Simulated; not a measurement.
Run report: Ge$_{5}$H$_{2}$, geometry relaxation (part 1 of 3)

System: Ge$_{5}$H$_{2}$ (slab, 28 atoms in the cell).
Method: DFT PBE, scalar-relativistic, plane waves, PAW, no spin polarisation.

The structure derives from an entry of the Crystallography Open Database. The input holds or restrains some coordinates. Forces given for the steps count only the free coordinates.

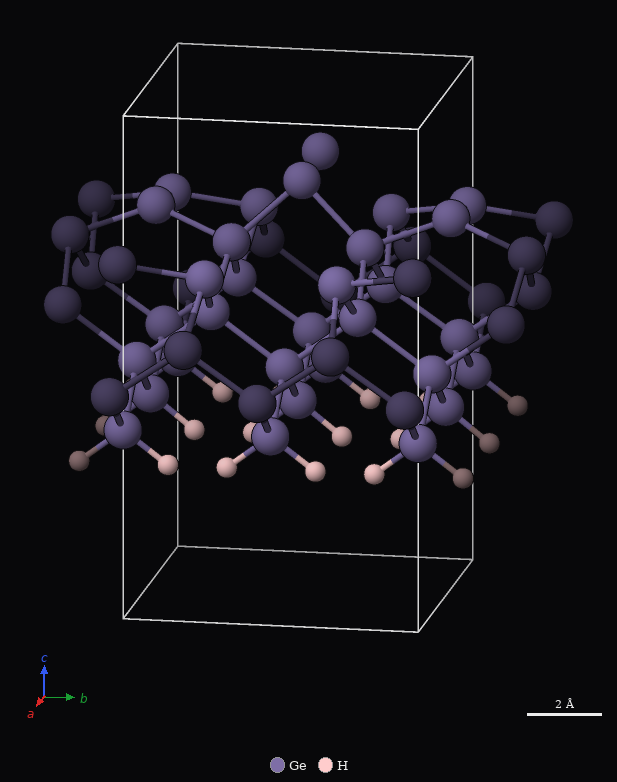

**Figure 1.** The input geometry (ball-and-stick view of the cell of the calculation, with the vacuum cut short, seen slightly off an axis; neighbours outside the cell are drawn fainter). An atom can appear more than once, as a periodic image.

### The input
```yaml
crystal:
  lattice:
    - [8.1473826809, 0.0, 0.0]
    - [0.0, 8.1473826809, 0.0]
    - [0.0, 0.0, 19.5175094652]
  atoms:
    - { symbol: Ge, position: [0.5, 0.5, 0.2513865784] }
    - { symbol: Ge, position: [0.5, 0.0, 0.2513865784] }
    - { symbol: Ge, position: [0.0, 0.5, 0.2513865784] }
    - { symbol: Ge, position: [0.0, 0.0, 0.2513865784] }
    - { symbol: Ge, position: [0.75, 0.5, 0.3251801834] }
    - { symbol: Ge, position: [0.75, 0.0, 0.3251801834] }
    - { symbol: Ge, position: [0.25, 0.5, 0.3251801834] }
    - { symbol: Ge, position: [0.25, 0.0, 0.3251801834] }
    - { symbol: Ge, position: [0.7478133846, 0.7487063498, 0.4000174636] }
    - { symbol: Ge, position: [0.7478133846, 0.2512936502, 0.4000174636] }
    - { symbol: Ge, position: [0.2508304417, 0.7499402847, 0.3966528241] }
    - { symbol: Ge, position: [0.2508304417, 0.2500597153, 0.3966528241] }
    - { symbol: Ge, position: [0.0001517877, 0.7243393269, 0.4733125123] }
    - { symbol: Ge, position: [0.0001517877, 0.2756606731, 0.4733125123] }
    - { symbol: Ge, position: [0.4966406068, 0.7264501007, 0.474337991] }
    - { symbol: Ge, position: [0.4966406068, 0.2735498993, 0.474337991] }
    - { symbol: Ge, position: [0.0999730255, 0.0, 0.4989637774] }
    - { symbol: Ge, position: [0.0904803791, 0.5, 0.5663904131] }
    - { symbol: Ge, position: [0.403200203, 0.0, 0.5119194329] }
    - { symbol: Ge, position: [0.4281755173, 0.5, 0.5594974279] }
    - { symbol: H, position: [0.5083944213, 0.650208335, 0.2033868863] }
    - { symbol: H, position: [0.5083944213, 0.349791665, 0.2033868863] }
    - { symbol: H, position: [0.5083944213, 0.150208335, 0.2033868863] }
    - { symbol: H, position: [0.5083944213, -0.150208335, 0.2033868863] }
    - { symbol: H, position: [-0.0083944213, 0.349791665, 0.2033868863] }
    - { symbol: H, position: [-0.0083944213, 0.650208335, 0.2033868863] }
    - { symbol: H, position: [-0.0083944213, -0.150208335, 0.2033868863] }
    - { symbol: H, position: [-0.0083944213, 0.150208335, 0.2033868863] }
basis:
  ecutwfc: 420
kpoints:
  mp_grid: { grid: [3, 3, 1] }
hamiltonian:
  xc: pbe
scf:
  occupations: { method: gaussian, width: 0.05 }
output:
  forces: true
  eigenvalues: true
  write_density: true
  write_potential: true
  elf: true
  volumetric_format: npy
relax:
  adjacent_minimum: "off"
  f_tol: 0.03
  max_steps: 30
  constraints:
    - { sites: [0, 1, 2, 3, 4, 5, 6, 7, 20, 21, 22, 23, 24, 25, 26, 27] }
    - { sites: [16, 17], fix: z }
efield:
  axis: 3
  dipole_correction: true
  ramp_width: 0.04
```

Machine: 4 threads of Arm Neoverse V1, 24 GiB of memory available, shared host.

Launch command:
```bash
dft run input.yaml --threads 4 --pin off --max-ram 12288MiB --backend cpu --events-out ev --progress --plain --runs-dir out
```

### Log
```
Engine: dft, aarch64-unknown-linux-gnu
Pseudopotentials: kind: paw
Pseudopotential: Ge, paw, valence charge 14, recommended cutoff 420 eV (normal), Ge.paw
Pseudopotential: H, paw, valence charge 1, recommended cutoff 420 eV (normal), H.paw
Functional definition: PBE
  parameter kappa = 0.804
  parameter beta = 0.06672455060314922
  exchange = pbe_x(kappa = kappa, mu = beta*pi^2/3)
  correlation = pbe_c(beta = beta)
Crystal: 28 atoms, lattice volume = 1295.569 Å³
Basis set: ecut = 420 eV, 25345 PW (Γ), exchange–correlation on 120×120×270 points (8 copies of the dense FFT grid, shifted against one another)
Bands: 173, of which v1, the nominal top of the filled ones, is band 144 counted from 1 (143 counted from 0)
Symmetry: 2 space group operations
Space group: Pm (ITA 6), of the structure as read, at distance tolerance 1.1e-4 Å
k-points: 4 of 9 (time reversal used)
Non-local potential: Ge, projectors of the file, l = 0: 2, l = 1: 2, l = 2: 3, l = 3: 1
Non-local potential: H, projectors of the file, l = 0: 2, l = 1: 1
PAW form: soft (Blöchl's): semilocal exchange-correlation on the pseudo side does not see the compensation charge
PAW one-centre angular grid: Ge, 590 points (default); XC on 64 Gauss nodes
PAW one-centre angular grid: H, 110 points (default); XC on 64 Gauss nodes
Initial density: superposition of atomic densities (neutral atoms: chi_scale 0, normalization atom), corrected by the library's trained network
Initial wavefunctions: pseudopotential atomic-orbital guess
Functional: x = pbe(κ = 0.804, μ = 0.2195149727645171), c = pbe(β = 0.06672455060314922)
SCF iter   1: F=—  HF=-86020.125691 eV  |F-HF|=—  |Δ(HF+E_count)|=         —  Δρ=2.05e-3  dr2=2.81e-1  ethr=1.77e-3  p=-0.029 e·Å  D=-4.06e-3 V/Å  ΔV_dip=0.08 eV  dr2_dipole=6.13e-2  V_vac-E_F(+/−)=4.80/4.72 eV  ⟨swp⟩=6.0  Hψ=2454  notcnv=0  defer=53
efield: sawtooth ramp at fractional position 0.8649 (placed from the atoms, in the widest stretch of the axis that holds none; the zero of the levels goes with the place), width 0.0400; the density the first Hamiltonian is built on has a dipole p = -0.029 e·Å; the dipole correction subtracts the counter field D = -4.06e-3 V/Å, which shifts the + side's vacuum level by +0.08 eV against the − side's; the planar-averaged density in the ramp window peaks in size at 3.9e-5 e/Å³
preconditioner: auto → LDOS  [insulator: Δε(μ)=0.068 eV  Ē_g=21.556 eV  σ=0.050 eV  W_gap=0.64  n_scr=200 (ndim 8)  ℏωp=17.5 eV  f_vac=0.566  D(μ)=11.42/eV (n_scr^D=46)  ε∞_Penn≈1.7  β→1.0]
SCF iter   2: F=—  HF=-86020.112159 eV  |F-HF|=—  |Δ(HF+E_count)|=   1.35e-2  Δρ=1.61e-3  dr2=1.57e-1  ethr=9.77e-5  p=-0.024 e·Å  D=-3.29e-3 V/Å  ΔV_dip=0.06 eV  dr2_dipole=1.72e-4  V_vac-E_F(+/−)=4.69/4.63 eV  ⟨swp⟩=3.0  Hψ=982  notcnv=0  defer=91
SCF iter   3: F=—  HF=-86020.083337 eV  |F-HF|=—  |Δ(HF+E_count)|=   2.88e-2  Δρ=6.12e-4  dr2=3.15e-2  ethr=5.44e-5  p=-0.001 e·Å  D=-9.88e-5 V/Å  ΔV_dip=0.00 eV  dr2_dipole=1.01e-2  V_vac-E_F(+/−)=4.71/4.71 eV  ⟨swp⟩=2.2  Hψ=784  notcnv=0  defer=91
SCF iter   4: F=—  HF=-86020.081251 eV  |F-HF|=—  |Δ(HF+E_count)|=   2.09e-3  Δρ=3.69e-4  dr2=1.12e-2  ethr=1.09e-5  p=0.017 e·Å  D=2.39e-3 V/Å  ΔV_dip=-0.05 eV  dr2_dipole=2.48e-3  V_vac-E_F(+/−)=4.68/4.72 eV  ⟨swp⟩=2.0  Hψ=730  notcnv=0  defer=91
SCF iter   5: F=—  HF=-86020.080485 eV  |F-HF|=—  |Δ(HF+E_count)|=   7.66e-4  Δρ=2.05e-4  dr2=3.12e-3  ethr=3.88e-6  p=0.024 e·Å  D=3.35e-3 V/Å  ΔV_dip=-0.07 eV  dr2_dipole=8.29e-4  V_vac-E_F(+/−)=4.66/4.72 eV  ⟨swp⟩=2.0  Hψ=779  notcnv=0  defer=91
SCF iter   6: F=—  HF=-86020.080119 eV  |F-HF|=—  |Δ(HF+E_count)|=   3.66e-4  Δρ=9.83e-5  dr2=6.74e-4  ethr=1.08e-6  p=0.031 e·Å  D=4.34e-3 V/Å  ΔV_dip=-0.08 eV  dr2_dipole=6.41e-5  V_vac-E_F(+/−)=4.65/4.73 eV  ⟨swp⟩=2.0  Hψ=749  notcnv=0  defer=91
SCF iter   7: F=—  HF=-86020.080053 eV  |F-HF|=—  |Δ(HF+E_count)|=   6.56e-5  Δρ=5.17e-5  dr2=1.43e-4  ethr=2.34e-7  p=0.032 e·Å  D=4.41e-3 V/Å  ΔV_dip=-0.09 eV  dr2_dipole=1.59e-5  V_vac-E_F(+/−)=4.65/4.73 eV  ⟨swp⟩=2.0  Hψ=733  notcnv=0  defer=91
SCF iter   8: F=—  HF=-86020.080049 eV  |F-HF|=—  |Δ(HF+E_count)|=   3.64e-6  Δρ=2.69e-5  dr2=3.48e-5  ethr=4.97e-8  p=0.031 e·Å  D=4.39e-3 V/Å  ΔV_dip=-0.09 eV  dr2_dipole=1.65e-6  V_vac-E_F(+/−)=4.65/4.73 eV  ⟨swp⟩=2.0  Hψ=751  notcnv=0  defer=91
SCF iter   9: F=-86020.080045 eV  HF=-86020.080051 eV  |F-HF|=5.84e-6  |Δ(HF+E_count)|=   1.21e-6  Δρ=1.49e-5  dr2=9.16e-6  ethr=7.81e-9  p=0.031 e·Å  D=4.35e-3 V/Å  ΔV_dip=-0.08 eV  dr2_dipole=6.45e-8  V_vac-E_F(+/−)=4.65/4.73 eV  ⟨swp⟩=18.8  Hψ=6931  notcnv=0
SCF 1 converged in 9 iterations: F = -86020.080045 eV  dr2 = 9.16e-6
  greatest PAW one-centre occupation: 0.998 electrons in one spin orbital (limit 2), on the Ge atom at site 16 (counted from 0), in its partial waves of l = 2
relax step   1: F+E_penalty+E_count = -86020.08004475 eV  Δ(F+E_penalty+E_count) = +0.000e0 eV  max|allowed force component| = 3.697e-1 eV/Å  Δτ_max = 0.0000 Å  (9 SCF iters, dr2 threshold 2.25e-5 eV, accepted)
Initial density: handed on by an earlier stage of this run
Initial wavefunctions: those handed on with the density
iter 1 solved again at ethr=1.69e-5 eV; its pass at ethr=3.10e-3 eV (dr2=4.87e-2 eV) is discarded
SCF iter   1: F=—  HF=-86020.140431 eV  |F-HF|=—  |Δ(HF+E_count)|=         —  Δρ=1.97e-3  dr2=4.81e-2  ethr=1.69e-5  p=0.031 e·Å  D=4.34e-3 V/Å  ΔV_dip=-0.08 eV  dr2_dipole=9.76e-7  V_vac-E_F(+/−)=4.63/4.72 eV  ⟨swp⟩=2.0  Hψ=1983  notcnv=0  defer=94
efield: sawtooth ramp at fractional position 0.8649 (handed on by an earlier solve), width 0.0400; the density the first Hamiltonian is built on has a dipole p = 0.031 e·Å; the dipole correction subtracts the counter field D = 4.34e-3 V/Å, which shifts the + side's vacuum level by -0.08 eV against the − side's; the planar-averaged density in the ramp window peaks in size at 1.9e-5 e/Å³
preconditioner: auto → LDOS  [metal: Δε(μ)=0.036 eV  Ē_g=21.553 eV  σ=0.050 eV  W_gap=0.39  n_scr=200 (ndim 8)  ℏωp=17.5 eV  f_vac=0.567  D(μ)=13.86/eV (n_scr^D=56)  β→1.0]
SCF iter   2: F=—  HF=-86020.137309 eV  |F-HF|=—  |Δ(HF+E_count)|=   3.12e-3  Δρ=7.42e-4  dr2=1.92e-2  ethr=1.67e-5  p=0.028 e·Å  D=3.90e-3 V/Å  ΔV_dip=-0.08 eV  dr2_dipole=3.41e-4  V_vac-E_F(+/−)=4.64/4.72 eV  ⟨swp⟩=2.0  Hψ=804  notcnv=0  defer=94
SCF iter   3: F=—  HF=-86020.136592 eV  |F-HF|=—  |Δ(HF+E_count)|=   7.16e-4  Δρ=5.38e-4  dr2=1.21e-2  ethr=6.67e-6  p=0.028 e·Å  D=3.89e-3 V/Å  ΔV_dip=-0.08 eV  dr2_dipole=8.64e-5  V_vac-E_F(+/−)=4.65/4.72 eV  ⟨swp⟩=2.0  Hψ=804  notcnv=0  defer=94
SCF iter   4: F=—  HF=-86020.135632 eV  |F-HF|=—  |Δ(HF+E_count)|=   9.61e-4  Δρ=4.21e-4  dr2=7.35e-3  ethr=4.19e-6  p=0.028 e·Å  D=3.85e-3 V/Å  ΔV_dip=-0.08 eV  dr2_dipole=3.29e-5  V_vac-E_F(+/−)=4.65/4.72 eV  ⟨swp⟩=2.0  Hψ=727  notcnv=0  defer=94
SCF iter   5: F=—  HF=-86020.135467 eV  |F-HF|=—  |Δ(HF+E_count)|=   1.64e-4  Δρ=3.23e-4  dr2=4.04e-3  ethr=2.55e-6  p=0.028 e·Å  D=3.91e-3 V/Å  ΔV_dip=-0.08 eV  dr2_dipole=1.75e-4  V_vac-E_F(+/−)=4.65/4.72 eV  ⟨swp⟩=2.0  Hψ=1060  notcnv=0  defer=94
SCF iter   6: F=—  HF=-86020.134843 eV  |F-HF|=—  |Δ(HF+E_count)|=   6.24e-4  Δρ=1.25e-4  dr2=6.89e-4  ethr=1.40e-6  p=0.028 e·Å  D=3.94e-3 V/Å  ΔV_dip=-0.08 eV  dr2_dipole=2.07e-5  V_vac-E_F(+/−)=4.65/4.73 eV  ⟨swp⟩=2.0  Hψ=966  notcnv=0  defer=94
SCF iter   7: F=—  HF=-86020.134772 eV  |F-HF|=—  |Δ(HF+E_count)|=   7.16e-5  Δρ=6.39e-5  dr2=2.11e-4  ethr=2.39e-7  p=0.029 e·Å  D=4.05e-3 V/Å  ΔV_dip=-0.08 eV  dr2_dipole=1.74e-5  V_vac-E_F(+/−)=4.65/4.73 eV  ⟨swp⟩=2.0  Hψ=720  notcnv=0  defer=94
SCF iter   8: F=—  HF=-86020.134750 eV  |F-HF|=—  |Δ(HF+E_count)|=   2.21e-5  Δρ=3.17e-5  dr2=4.86e-5  ethr=7.33e-8  p=0.030 e·Å  D=4.18e-3 V/Å  ΔV_dip=-0.08 eV  dr2_dipole=4.57e-6  V_vac-E_F(+/−)=4.65/4.73 eV  ⟨swp⟩=2.0  Hψ=843  notcnv=0  defer=94
SCF iter   9: F=—  HF=-86020.134746 eV  |F-HF|=—  |Δ(HF+E_count)|=   4.24e-6  Δρ=1.76e-5  dr2=1.46e-5  ethr=1.69e-8  p=0.030 e·Å  D=4.23e-3 V/Å  ΔV_dip=-0.08 eV  dr2_dipole=2.68e-6  V_vac-E_F(+/−)=4.65/4.73 eV  ⟨swp⟩=2.0  Hψ=894  notcnv=0  defer=94
SCF iter  10: F=-86020.134741 eV  HF=-86020.134746 eV  |F-HF|=5.17e-6  |Δ(HF+E_count)|=   6.72e-7  Δρ=9.73e-6  dr2=5.77e-6  ethr=2.97e-9  p=0.031 e·Å  D=4.27e-3 V/Å  ΔV_dip=-0.08 eV  dr2_dipole=8.72e-7  V_vac-E_F(+/−)=4.65/4.73 eV  ⟨swp⟩=17.5  Hψ=6541  notcnv=0
SCF 2 converged in 10 iterations: F = -86020.134741 eV  dr2 = 5.77e-6
relax step   2: F+E_penalty+E_count = -86020.13474104 eV  Δ(F+E_penalty+E_count) = -5.470e-2 eV  max|allowed force component| = 1.339e-1 eV/Å  Δτ_max = 0.1101 Å  (10 SCF iters, dr2 threshold 8.54e-6 eV, accepted)
[... from here on the SCF iterations and repeated set-up lines of each step are left out, up to the last step ...]
SCF 3 converged in 10 iterations: F = -86020.143467 eV  dr2 = 1.07e-6
relax step   3: F+E_penalty+E_count = -86020.14346741 eV  Δ(F+E_penalty+E_count) = -8.726e-3 eV  max|allowed force component| = 6.171e-2 eV/Å  Δτ_max = 0.0349 Å  (10 SCF iters, dr2 threshold 1.12e-6 eV, accepted)
SCF 4 converged in 13 iterations: F = -86020.153417 eV  dr2 = 6.22e-8
relax step   4: F+E_penalty+E_count = -86020.15341739 eV  Δ(F+E_penalty+E_count) = -9.950e-3 eV  max|allowed force component| = 1.074e-1 eV/Å  Δτ_max = 0.1638 Å  (13 SCF iters, accepted)
SCF 5 converged in 12 iterations: F = -86020.158941 eV  dr2 = 1.04e-6
relax step   5: F+E_penalty+E_count = -86020.15894064 eV  Δ(F+E_penalty+E_count) = -5.523e-3 eV  max|allowed force component| = 1.230e-1 eV/Å  Δτ_max = 0.1981 Å  (12 SCF iters, dr2 threshold 2.45e-6 eV, accepted)
SCF 6 converged in 11 iterations: F = -86020.112793 eV  dr2 = 1.08e-5
relax step   6: F+E_penalty+E_count = -86020.11279314 eV  Δ(F+E_penalty+E_count) = +4.615e-2 eV  max|allowed force component| = 6.163e-1 eV/Å  Δτ_max = 0.1763 Å  (11 SCF iters, dr2 threshold 1.51e-5 eV, rejected (line search))
SCF 7 converged in 14 iterations: F = -86020.173818 eV  dr2 = 5.13e-8
relax step   7: F+E_penalty+E_count = -86020.17381828 eV  Δ(F+E_penalty+E_count) = -1.488e-2 eV  max|allowed force component| = 1.346e-1 eV/Å  Δτ_max = 0.0858 Å  (14 SCF iters, accepted)
SCF 8 converged in 9 iterations: F = -86020.197548 eV  dr2 = 1.69e-5
relax step   8: F+E_penalty+E_count = -86020.19754794 eV  Δ(F+E_penalty+E_count) = -2.373e-2 eV  max|allowed force component| = 2.099e-1 eV/Å  Δτ_max = 0.0979 Å  (9 SCF iters, dr2 threshold 1.81e-5 eV, accepted)
SCF 9 converged in 9 iterations: F = -86020.269460 eV  dr2 = 1.26e-5
relax step   9: F+E_penalty+E_count = -86020.26946037 eV  Δ(F+E_penalty+E_count) = -7.191e-2 eV  max|allowed force component| = 3.454e-1 eV/Å  Δτ_max = 0.1479 Å  (9 SCF iters, dr2 threshold 4.41e-5 eV, accepted)
SCF 10 converged in 6 iterations: F = -86020.379149 eV  dr2 = 9.92e-6
relax step  10: F+E_penalty+E_count = -86020.37914869 eV  Δ(F+E_penalty+E_count) = -1.097e-1 eV  max|allowed force component| = 3.257e-1 eV/Å  Δτ_max = 0.1947 Å  (6 SCF iters, dr2 threshold 1.00e-4 eV, accepted)
SCF 11 converged in 5 iterations: F = -86020.430724 eV  dr2 = 7.37e-5
relax step  11: F+E_penalty+E_count = -86020.43072442 eV  Δ(F+E_penalty+E_count) = -5.158e-2 eV  max|allowed force component| = 1.448e-1 eV/Å  Δτ_max = 0.1948 Å  (5 SCF iters, dr2 threshold 9.43e-5 eV, accepted)
SCF 12 converged in 7 iterations: F = -86020.436366 eV  dr2 = 1.91e-6
relax step  12: F+E_penalty+E_count = -86020.43636560 eV  Δ(F+E_penalty+E_count) = -5.641e-3 eV  max|allowed force component| = 9.253e-2 eV/Å  Δτ_max = 0.0357 Å  (7 SCF iters, dr2 threshold 4.14e-6 eV, accepted)
SCF 13 converged in 6 iterations: F = -86020.438300 eV  dr2 = 8.31e-7
relax step  13: F+E_penalty+E_count = -86020.43830013 eV  Δ(F+E_penalty+E_count) = -1.935e-3 eV  max|allowed force component| = 1.675e-2 eV/Å  Δτ_max = 0.0235 Å  (6 SCF iters, dr2 threshold 1.69e-6 eV, accepted)
iter 1 solved again at ethr=2.85e-10 eV; its pass at ethr=3.10e-3 eV (dr2=8.21e-7 eV) is discarded
SCF iter   1: F=—  HF=-86020.438191 eV  |F-HF|=—  |Δ(HF+E_count)|=         —  Δρ=4.27e-6  dr2=8.22e-7  ethr=2.85e-10  p=0.024 e·Å  D=3.42e-3 V/Å  ΔV_dip=-0.07 eV  dr2_dipole=8.96e-9  V_vac-E_F(+/−)=4.63/4.69 eV  ⟨swp⟩=1.0  Hψ=1624  notcnv=0
efield: sawtooth ramp at fractional position 0.8649 (handed on by an earlier solve), width 0.0400; the density the first Hamiltonian is built on has a dipole p = 0.024 e·Å; the dipole correction subtracts the counter field D = 3.42e-3 V/Å, which shifts the + side's vacuum level by -0.07 eV against the − side's; the planar-averaged density in the ramp window peaks in size at 1.4e-5 e/Å³
preconditioner: auto → LDOS  [metal: Δε(μ)=0.046 eV  Ē_g=21.547 eV  σ=0.050 eV  W_gap=0.48  n_scr=200 (ndim 8)  ℏωp=17.5 eV  f_vac=0.568  D(μ)=7.47/eV (n_scr^D=26)  β→1.0]
SCF iter   2: F=—  HF=-86020.438301 eV  |F-HF|=—  |Δ(HF+E_count)|=   1.10e-4  Δρ=3.47e-6  dr2=5.96e-7  ethr=2.85e-10  p=0.024 e·Å  D=3.41e-3 V/Å  ΔV_dip=-0.07 eV  dr2_dipole=3.99e-9  V_vac-E_F(+/−)=4.63/4.69 eV  ⟨swp⟩=2.0  Hψ=1166  notcnv=0
SCF iter   3: F=—  HF=-86020.438301 eV  |F-HF|=—  |Δ(HF+E_count)|=   9.08e-8  Δρ=1.91e-6  dr2=2.01e-7  ethr=2.07e-10  p=0.024 e·Å  D=3.41e-3 V/Å  ΔV_dip=-0.07 eV  dr2_dipole=8.25e-10  V_vac-E_F(+/−)=4.63/4.69 eV  ⟨swp⟩=2.0  Hψ=976  notcnv=0
SCF iter   4: F=-86020.438301 eV  HF=-86020.438301 eV  |F-HF|=3.97e-8  |Δ(HF+E_count)|=  2.62e-10  Δρ=1.15e-6  dr2=5.37e-8  ethr=3.47e-11  p=0.024 e·Å  D=3.41e-3 V/Å  ΔV_dip=-0.07 eV  dr2_dipole=1.56e-9  V_vac-E_F(+/−)=4.63/4.69 eV  ⟨swp⟩=11.0  Hψ=4209  notcnv=0
SCF 14 converged in 4 iterations: F = -86020.438301 eV  dr2 = 5.37e-8
relax step  14: F+E_penalty+E_count = -86020.43830063 eV  Δ(F+E_penalty+E_count) = -4.976e-7 eV  max|allowed force component| = 1.678e-2 eV/Å  Δτ_max = 0.0000 Å  (4 SCF iters, accepted)
```

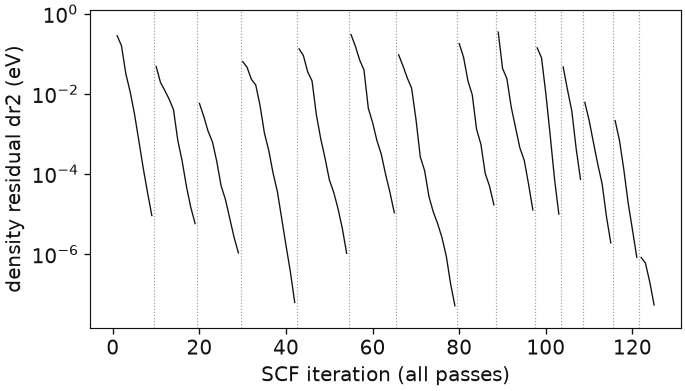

**Figure 2.** Convergence of the self-consistent field: density residual dr2 against the SCF iteration. The dotted lines part the SCF passes of the relaxation: geometry steps, rejected trials and re-solves on a re-selected basis. The 14 passes take 4 to 14 iterations each, 125 in all.

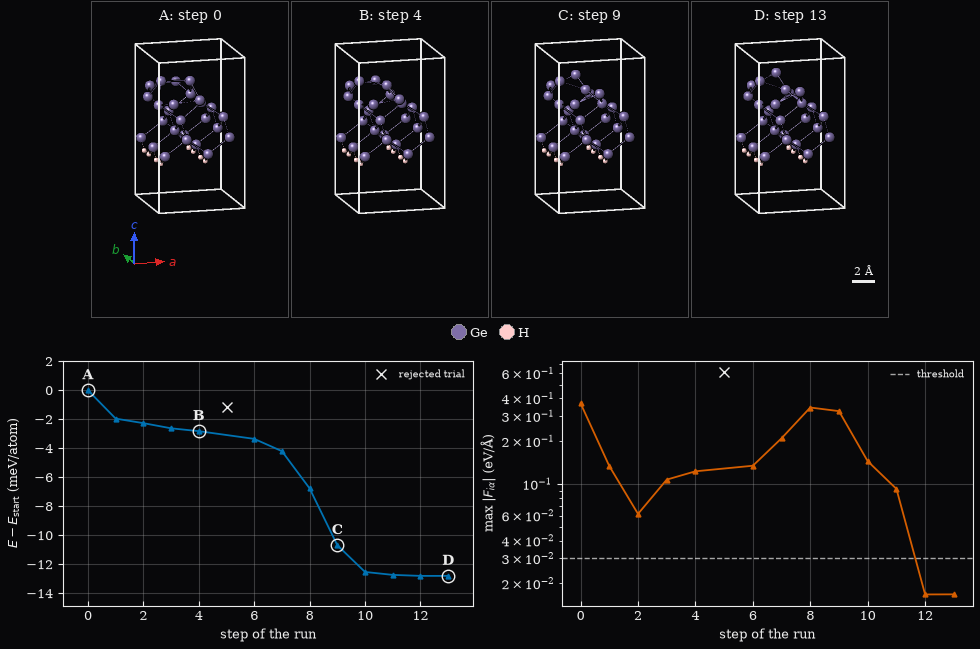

**Figure 3.** Frames of the restrained relaxation (ball-and-stick view of the cell of the calculation, with the vacuum cut short (origin shifted), seen slightly off an axis) above the curves, on which the letters mark them (the first geometry is step 0 here and step 1 in the log).

Cost: the PBE relaxation behind this (28 atoms in its input) took 10 min of wall time on 4 threads of Arm Neoverse V1. The machine was shared, and the program was a development build.
